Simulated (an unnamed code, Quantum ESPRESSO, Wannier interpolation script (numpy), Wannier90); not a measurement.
# MnSi in the unnamed code and in Quantum ESPRESSO with Wannier90, part 2 of 2

Aim: run one cell of MnSi through two programs and see how far the Hall conductivities agree.

unnamed code, and Quantum ESPRESSO with Wannier90; PBE, plane waves, spinors with spin–orbit coupling; Wannier interpolation.

So far. Step 4 (Interpolation on dense meshes): On the meshes from coarse to fine the spin Hall component z:xy at 300 K reads -98, -86 and -86 (hbar/e) S/cm. The last step changes it by under 1 %. Step 5 (The state with spin–orbit coupling, Quantum ESPRESSO): The largest moment ends at 1.1 μB, far under the largest typed one.

The database entry behind the starting cell differs from later determinations by our own check (0.1 to 0.3 % short, probably kX units), so it need not match the best structure at ambient conditions.

### Step 6. States on the Wannier mesh

Level of this step: PBE plane-wave DFT on spinors with spin-orbit coupling, PseudoDojo norm-conserving fully relativistic potentials (Quantum ESPRESSO).

This interface needs every point of a uniform mesh, without symmetry, and many empty states for the outer window.

nscf.in

```
&control
  calculation = 'nscf', prefix = 'w', outdir = './tmp', pseudo_dir = './pseudo', verbosity = 'low'
/
&system
  ibrav = 0, nat = 8, ntyp = 2
  ecutwfc = 72
  occupations = 'smearing', smearing = 'fd', degauss = 0.003675
  nbnd = 242
  noncolin = .true., lspinorb = .true.
  starting_magnetization(1) = 0.350, angle1(1) = 0.0000, angle2(1) = 0.0000
  nosym = .true., noinv = .true.
/
&electrons
  conv_thr = 1e-09, mixing_beta = 0.4, mixing_mode = 'plain', electron_maxstep = 100, diago_full_acc = .true.
/
CELL_PARAMETERS angstrom
 4.54800000 0.00000000 0.00000000
 0.00000000 4.54800000 0.00000000
 0.00000000 0.00000000 4.54800000
ATOMIC_SPECIES
 Mn 1.0 Mn.upf
 Si 1.0 Si.upf
ATOMIC_POSITIONS crystal
 Mn 0.13800000 0.13800000 0.13800000
 Mn 0.36200000 0.86200000 0.63800000
 Mn 0.63800000 0.36200000 0.86200000
 Mn 0.86200000 0.63800000 0.36200000
 Si 0.84600000 0.84600000 0.84600000
 Si 0.65400000 0.15400000 0.34600000
 Si 0.34600000 0.65400000 0.15400000
 Si 0.15400000 0.34600000 0.65400000
K_POINTS crystal
27
 0.0000000000 0.0000000000 0.0000000000 0.03703704
 0.0000000000 0.0000000000 0.3333333333 0.03703704
 0.0000000000 0.0000000000 0.6666666667 0.03703704
 ... (the rest of the uniform mesh)
```

Command:

```sh
OMP_NUM_THREADS=1 mpirun -n 8 pw.x -nk 8 -in nscf.in > nscf.out
```

Output:

```text
[excerpt: banner, timings and solver notes left out]
[banner, memory and clock lines left out]
     bravais-lattice index     =            0
     lattice parameter (alat)  =       8.5945  a.u.
     unit-cell volume          =     634.8308 (a.u.)^3
     number of atoms/cell      =            8
     number of atomic types    =            2
     number of electrons       =        76.00
     number of Kohn-Sham states=          242
     kinetic-energy cutoff     =      72.0000  Ry
     charge density cutoff     =     288.0000  Ry
[...]
49.3221  49.3322  50.2641  50.4028  50.5902  50.7123  50.8770  50.9767
    51.3861  51.5429  51.5458  51.6201  52.4817  52.5117  52.5207  52.5927
    52.9372  53.0038  53.5713  53.6770  53.8314  53.9200  54.1153  54.2132
    54.2516  54.3937  54.7099  54.7827  54.9633  55.0562  55.5254  55.6693
    55.7110  55.8420
     the Fermi energy is    15.8064 ev
     (compare with:    15.8441 eV, computed in scf)
     XML data file, pseudopotentials, collected wavefunctions
```

### Step 7. Overlaps, projections and spin matrices

Overlaps between neighbouring points give spreads and the position operator; the spin matrices serve the spin current.

pw2wan.in

```
&inputpp
  outdir = './tmp', prefix = 'w', seedname = 'w'
  write_mmn = .true., write_amn = .true., write_spn = .true., spn_formatted = .true.
/
```

Command:

```sh
OMP_NUM_THREADS=1 mpirun -n 8 pw2wannier90.x -in pw2wan.in > pw2wannier90.out
```

Output:

```text
[excerpt: banner, timings and solver notes left out]
[banner, memory and clock lines left out]
     Reading nscf_save data
     ./tmp/w.save/
     IMPORTANT: XC functional enforced from input :
     Exchange-correlation= PBE
                           (   1   4   3   4   0   0   0)
     Any further DFT definition will be discarded
     Please, verify this is what you really want
     Reading collected, re-writing distributed wavefunctions
      Spin CASE ( non-collinear )
  Wannier mode is: standalone
  -----------------
  *** Reading nnkp
  -----------------
[...]
0.138000    0.138000    0.138000  1  1  1    1.000000
[... cut ...]
  *** Compute  A projections
  Number of local k points =       27
  AMN calculated
  ---------------
  *** Compute  M
  ---------------
  Number of local k points =       27
  MMN calculated
  ------------------
  *** Compute  Spin
  ------------------
  Number of local k points =       27
  SPIN calculated
  *** Orbital terms are not computed
  *** SHC terms are not computed
  ----------------
  *** Write bands
  ----------------
  *** Plot info is not printed
  *** Parity info is not printed
  ------------
  *** Stop pp
  ------------
     Internal routines:
     Internal routines:
```

### Step 8. Wannier90

Wannier90 first disentangles the subspace, then fixes the gauge.

w.win

```
num_wann = 104
num_bands = 210
exclude_bands = 1-32
dis_win_max = 55.01
dis_froz_max = 17.84
dis_num_iter = 200
dis_conv_tol = 1e-7
dis_mix_ratio = 0.8
num_iter = 200
conv_tol = 1e-6
conv_window = 4
num_print_cycles = 50
guiding_centres = true
spinors = true
spn_formatted = true
write_u_matrices = true
begin projections
f=0.138000,0.138000,0.138000:s;p;d
f=0.362000,0.862000,0.638000:s;p;d
f=0.638000,0.362000,0.862000:s;p;d
f=0.862000,0.638000,0.362000:s;p;d
f=0.846000,0.846000,0.846000:s;p
f=0.654000,0.154000,0.346000:s;p
f=0.346000,0.654000,0.154000:s;p
f=0.154000,0.346000,0.654000:s;p
end projections
begin unit_cell_cart
ang
 4.54800000 0.00000000 0.00000000
 0.00000000 4.54800000 0.00000000
 0.00000000 0.00000000 4.54800000
end unit_cell_cart
begin atoms_frac
Mn 0.13800000 0.13800000 0.13800000
Mn 0.36200000 0.86200000 0.63800000
Mn 0.63800000 0.36200000 0.86200000
Mn 0.86200000 0.63800000 0.36200000
Si 0.84600000 0.84600000 0.84600000
Si 0.65400000 0.15400000 0.34600000
Si 0.34600000 0.65400000 0.15400000
Si 0.15400000 0.34600000 0.65400000
end atoms_frac
mp_grid = 3 3 3
begin kpoints
 0.0000000000 0.0000000000 0.0000000000
 0.0000000000 0.0000000000 0.3333333333
 0.0000000000 0.0000000000 0.6666666667
 ... (the rest of the uniform mesh)
end kpoints
```

Command:

```sh
OMP_NUM_THREADS=1 mpirun -n 8 wannier90.x w > wannier90.out
```

Output:

```text
[excerpt: banners, tables of k-points and intermediate centres left out]
                                    SYSTEM
                                    ------
                              Lattice Vectors (Ang)
                    a_1     4.548000   0.000000   0.000000
                    a_2     0.000000   4.548000   0.000000
                    a_3     0.000000   0.000000   4.548000
                   Unit Cell Volume:      94.07221  (Ang^3)
                        Reciprocal-Space Vectors (Ang^-1)
                    b_1     1.381527   0.000000   0.000000
[...]
 All done: wannier90 exiting
```

Wannier90's subspace iteration was stopped at its cap, which is common practice; the check of the interpolation is the first test of the model.

Numbers from this step:

| Quantity | Value |
| --- | --- |
| gauge-invariant spread | 68.17 Å² |
| diagonal spread | 0.001542 Å² |
| off-diagonal spread | 11.21 Å² |
| total spread | 79.39 Å² |

Interpolated by postw90 (geninterp) along a path through the zone, the model misses the run's bands near the Fermi energy by 18 meV r.m.s. (90 meV at most).

### Step 9. Berry-phase sums

The same sums are made on Wannier90's model.

A script takes Wannier90's subspace and gauge as they are, with no iterations of its own, and reads the exact spin matrices. Pairs of states closer than 0.02 eV are damped in the spin and orbital sums (the key broadening serves the optics alone). Meshes are rounded to multiples of the Wannier mesh, and the results are averaged over the point group, which imposes its zeros and equalities. Vectors are given as (σ_yz, σ_zx, σ_xy). The axis is that of the majority spin, which the programs print as a positive magnetization (up less down electrons); the magnetic moment of electrons points against their spin, so papers that count along it give the other sign.

berry.in

```
seed = w
model = wannier90
reduce_mesh = true
fermi_energy = 15.84415
temperature = 300
threads = 8
electrons = 44
moments = 0.000 0.002 1.079  -0.000 -0.002 1.079  -0.000 0.002 1.079  0.000 -0.002 1.079  -0.000 0.000 -0.051  0.000 -0.000 -0.051  0.000 0.000 -0.051  -0.000 -0.000 -0.051
meshes = 15 15 15  30 30 30  45 45 45
outer_window = 2.74 55.01
frozen_window = 2.74 17.84
broadening = 0.1
plane = -0.5 -0.0 -0.5  1 0 0  0 0 1
plane_points = 61
node_window = 0.2
node_mesh = 10
```

Command:

```sh
python berry.py berry.in
```

Output:

```text
Wannier interpolation of Berry-phase quantities

 bands 210, functions 104, k-points 27 (3 3 3), neighbours 6
 states in the outer window: 202 to 209; frozen: 54 to 55
 subspace: Omega_I = 68.1728 A^2 [...]; least singular value of the projections 2.27e-01; [...]; share on the trial orbitals 0.9083
 total spread 79.3891 A^2
   n      centre (A)                     spread (A^2)
   1    0.0782    0.0901    0.0951     0.9773
   2    0.0668    0.0758    0.0855     0.9560
   3    0.1980    0.5998    1.4308     0.9759
   4    0.1791    0.5991    1.4419     0.9788
   5    1.4363    0.2066    0.6023     0.9720
   6    1.4514    0.1941    0.6043     0.9732
[...]
sums are averaged over 4 operations of the point group (2 with time reversal)
 Fermi level of the model for 44 electrons at 300 K: 15.8089 eV (-35 meV from the typed one)
 model ready after 38 s

 anomalous Hall conductivity at the Fermi level (S/cm)
   mesh            T = 0: yz          zx          xy    |  T: yz          zx          xy       seconds   points summed
   15   15   15          0.0         0.0      -474.0  |         0.0         0.0      -176.0      19.7      3375
   30   30   30          0.0         0.0      -187.1  |         0.0         0.0      -196.7      54.4      9720
   45   45   45          0.0         0.0      -163.8  |         0.0         0.0      -169.4     148.7     25920
 mesh 15 15 15: spin Hall z:xy x:yz y:zx     -85.9       9.8       1.1; orbital    2265.2    2333.9    2326.3; Nernst   0.000   0.000  -0.562
 mesh 30 30 30: spin Hall z:xy x:yz y:zx     -86.7       7.5      -0.7; orbital    2307.6    2315.5    2308.4; Nernst   0.000   0.000  -1.022
 mesh 45 45 45: spin Hall z:xy x:yz y:zx     -86.0       7.3      -0.7; orbital    2303.9    2318.0    2306.7; Nernst   0.000   0.000  -0.443
 largest part removed by the averaging on the shifted mesh 15 15 15 (noise of model and mesh): ahc 37, shc 12, ohc 81

 at the Fermi level, T = 300 K: states below 44.000, density of states 3.947 /eV a cell
 anomalous Nernst conductivity yz zx xy (A/(m K)):     0.000     0.000    -0.443
 plasma energies xx yy zz (eV):    2.244    2.253    2.234
 spin moment of the model (muB):    0.000    0.000    4.009
 orbital moment about the atoms (muB):   0.0000   0.0000   0.1247
 spin Hall conductivity ((hbar/e) S/cm); rows current, columns field
   x         0.0        0.0        0.0
             0.0        0.0        7.3
             0.0       23.1        0.0
   y         0.0        0.0       21.8
             0.0        0.0        0.0
            -0.7        0.0        0.0
   z         0.0      -86.0        0.0
            86.1        0.0        0.0
             0.0        0.0        0.0
 orbital (atom-centred) Hall conductivity ((hbar/e) S/cm); rows current, columns field
   x         0.0        0.0        0.0
             0.0        0.0     2318.0
             0.0    -2367.9        0.0
   y         0.0        0.0    -2367.9
             0.0        0.0        0.0
          2306.7        0.0        0.0
   z         0.0     2303.9        0.0
         -2378.6        0.0        0.0
             0.0        0.0        0.0
 Berry curvature dipole D_ab:   0.1990   0.0000   0.0000   0.0000  -0.0306   0.0000   0.0000   0.0000  -0.0518

[...]
curvature map on 61 x 61 points: largest |Omega| x y z (A^2)       83.9        5.4       83.7

 touching points of neighbouring bands within 0.2 eV: 40 found (85 s; the search isn't exhaustive)
    k (fractional)              lower band  E-EF (eV)  Chern number
  -0.4868   0.4244  -0.4907       43       0.103 line or unresolved
  -0.2559   0.3602   0.2269       45       0.155 line or unresolved
  -0.4996  -0.4350   0.3232       45       0.067 line or unresolved
   0.2749   0.2854  -0.2904       45       0.144 line or unresolved
  -0.4930  -0.4662  -0.2708       45      -0.028 line or unresolved
   0.2517  -0.3624   0.2292       45       0.162 line or unresolved
   0.3031   0.2590  -0.2844       45       0.140 line or unresolved
   0.4358  -0.4978   0.4695       43       0.117 line or unresolved
  -0.2804  -0.0016   0.4200       46       0.193 line or unresolved
  -0.4712  -0.4979   0.3885       43       0.072 line or unresolved
  -0.2794  -0.2842  -0.2883       45       0.149 line or unresolved
   0.1548   0.2431   0.1828       44       0.145 line or unresolved
  -0.4971  -0.2773   0.0227       45       0.145 line or unresolved
  -0.1896   0.4988   0.4296       45      -0.115 line or unresolved
  -0.3009   0.2553  -0.2885       45       0.145 line or unresolved
  -0.3674  -0.3721   0.2377       44      -0.059 line or unresolved
  -0.3243  -0.4981   0.2753       45       0.116 line or unresolved
   0.0920   0.3477   0.4892       45      -0.024 line or unresolved
   0.3016  -0.1925  -0.3016       45       0.138 line or unresolved
   0.2281  -0.4954   0.3362       45       0.081 line or unresolved
   0.4986   0.3641  -0.0300       45      -0.077 line or unresolved
   0.3292  -0.0005  -0.2843       45       0.129 line or unresolved
  -0.1669  -0.2414   0.1701       44       0.145 line or unresolved
   0.3012  -0.2536  -0.2876       45       0.145 line or unresolved
  -0.4973  -0.0054   0.1091       45       0.140 line or unresolved
  -0.2542  -0.3552   0.2306       45       0.156 line or unresolved
  -0.3585   0.2430  -0.3555       44      -0.040       -1
   0.3692   0.3784  -0.2209       44      -0.067       -1
   0.2375   0.0026  -0.2699       44       0.097 line or unresolved
  -0.2993  -0.1471  -0.3143       45       0.130 line or unresolved
  -0.3613  -0.2387  -0.3590       44      -0.044       -1
  -0.4642  -0.4696  -0.3777       44       0.088       +1
   0.4388   0.4612   0.3639       44       0.074       +1
   0.3736   0.2436   0.3620       44      -0.050       -1
   0.2468  -0.3523  -0.3628       44      -0.033       -1
  -0.3665  -0.4983   0.3737       43      -0.028 line or unresolved
  -0.0525   0.1090   0.4977       45       0.142 line or unresolved
  -0.3600   0.3716  -0.2342       44      -0.051       -1
   0.3250   0.3238   0.3216       44       0.024       +1
  -0.2393  -0.0013  -0.1268       44       0.185 line or unresolved

 done after 414 s
```

The job ended after 6.9 min (8 threads; peak memory 1.5 GiB).

Counting electrons on the dense mesh moves the Fermi energy by -35 meV from the typed one; the mesh and smearing of the self-consistent run and the miss of the model all enter. All sums of the script use the moved value.

The model follows the run's bands within 1.5 eV of the Fermi energy to 18 meV r.m.s. and 90 meV at worst, inside the 50 and 400 meV that were set as limits.

On the meshes from coarse to fine the Hall conductivity along the spin axis at 300 K reads -176, -197 and -169 S/cm. The last step changes it by about 16 %, so the sum is not converged.

On the meshes from coarse to fine the spin Hall component z:xy at 300 K reads -86, -87 and -86 (hbar/e) S/cm. The last step changes it by under 1 %, so at the Fermi energy the sum has settled for this model.

### Step 10. Side by side

Potentials: norm-conserving in the unnamed code, norm-conserving in Quantum ESPRESSO (the same PseudoDojo files). Cutoffs 910 and 979.6 eV, self-consistent meshes 4×4×4 and 4×4×4, smearing 0.05 and 0.05 eV.

| quantity | unnamed code | Quantum ESPRESSO |
| --- | --- | --- |
| Hall conductivity along the spin axis (S/cm) | -179 | -169 |
| spin Hall conductivity ((hbar/e) S/cm) | -86 | -86 |
| miss along the path near the Fermi energy, r.m.s. (eV) | 0.01814 | 0.018 |

The runs together. Anomalous Hall conductivity against shift of the Fermi energy, zero at the neutral filling:

| shift of the Fermi energy (eV) | unnamed code (S/cm) | Quantum ESPRESSO (S/cm) |
| --- | --- | --- |
| -1.4 | -11.1 | 26.6 |
| -1.2 | 287 | 263 |
| -1.0 | -93.2 | -116 |
| -0.8 | -144 | -88.8 |
| -0.6 | -151 | -134 |
| -0.4 | -279 | -242 |
| -0.2 | -207 | -221 |
| 0.0 | -179 | -169 |
| 0.2 | -5.1 | 12.7 |
| 0.4 | 26.4 | 38.6 |
| 0.6 | -25.7 | -10.7 |
| 0.8 | 20 | 33 |
| 1.0 | 23.7 | 36.2 |
| 1.2 | -103 | -33.6 |
| 1.4 | -59.9 | -45.1 |

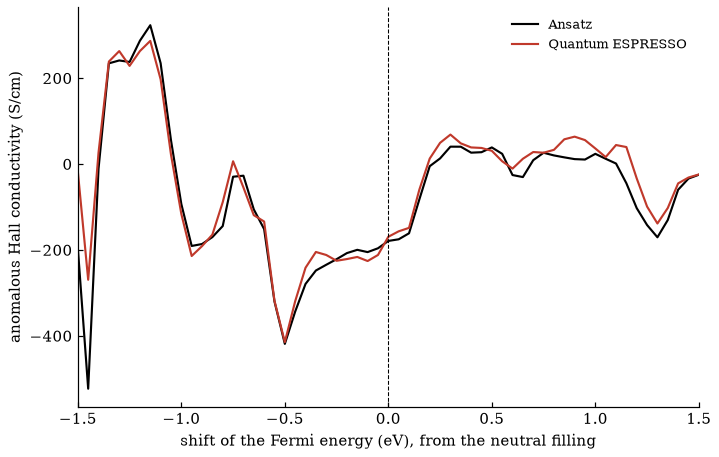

Anomalous Hall conductivity against shift of the Fermi energy.

### Step 11. Results

- Hall conductivity along the spin axis, the unnamed code: -179 S/cm
- Hall conductivity along the spin axis, Quantum ESPRESSO: -169 S/cm
- spin Hall conductivity, the unnamed code: -86 (hbar/e) S/cm
- spin Hall conductivity, Quantum ESPRESSO: -86 (hbar/e) S/cm

In words: The Hall conductivities, -179 and -169, differ by 5.6 % of the larger, which lies inside the last mesh step of the sums (27), so no difference between the programs is shown. The spin Hall conductivities, -86 and -86, differ by 0 % of the larger. A shift of the Fermi energy by ±0.1 eV moves the largest component of the unnamed-code model between -205 and -161 S/cm. Leaving out the off-diagonal position elements (the tight-binding limit) moves the Hall vector by 0.23 %. In doubt for Quantum ESPRESSO: the Hall value (not converged in the mesh). Over the scan the two curves (xy) lie furthest apart at a shift of -1.45 eV (-523 against -270), which is 48 % of the larger curve's peak. Both models are summed by one script on like meshes, so this tests the states and the Wannier functions, not the sum. The spin operators differ too: projected for the unnamed code, exact for Quantum ESPRESSO. postw90, at 0 K, on coarse meshes and at the typed Fermi energy (+35 meV from the one used above), gives a Hall vector of (-1, -1, -81) S/cm on 12×12×12 and a spin Hall component z:xy of -70.4 on 12×12×12; sums at 0 K on such meshes scatter, so these are rough checks. The self-consistent runs give net moments of 4.15 and 4.18 μB a cell. In the results only the spin Hall component with the spin along the moments is given; where spin–orbit splittings are small, it also hangs on the damping of close pairs (0.02 eV here). Only the intrinsic part is computed; wherever there are carriers, scattering adds side-jump and skew parts of either sign. The moments ended far under the typed ones, so the state and its Hall response may hang strongly on the settings.

[Logs and program files are shortened in this print: banners, set-up blocks, solver, clock and traceback lines can be left out without a mark of their own.]

[Logs are printed without paths, hosts, clocks, repeated set-up lines and the standing remarks that a program may print on its own settings, such as how far it seeks lower states.]

[Hosts, paths, dates, database ids (printed as entryN), source tags and the programs' standing remarks are cut or masked in the printed files.]

[Where a cell is said to come from a database of computed structures, the database is the Materials Project.]

[Lattice constants of own cells that a recipe calls measured were typed without a cited source.]

[This study's Quantum ESPRESSO runs used version 7.5.]
